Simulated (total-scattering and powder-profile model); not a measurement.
# Peak width and particle size: V₂PbO₆

V₂PbO₆ in the monoclinic space group C2/m; a = 15.912 Å, b = 3.662 Å, c = 9.459 Å and β = 109.3° (computed by DFT). The scattering of neutrons by spheres cut from this crystal, 1.2, 2.4 and 3 nm across, was summed over all pairs of atoms (Debye's formula). The particles keep the crystal's positions; real surfaces would relax.

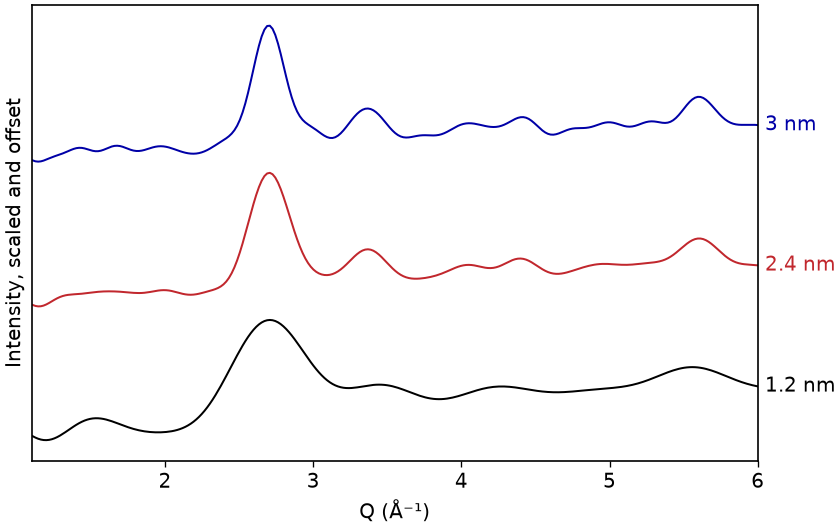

The strongest peak of the largest particle stands at 2.71 Å⁻¹. Its width at half height, counted from the valleys beside it, shrinks from 0.55 Å⁻¹ at 1.2 nm to 0.26 Å⁻¹ at 3 nm. A sphere of diameter D gives peaks about 7/D wide, 0.23 Å⁻¹ for 3 nm. The smallest particle has only 64 atoms, the largest 983. With so few, the lines of the crystal become broad humps. The run says nothing on whether this crystal structure is the stable one.
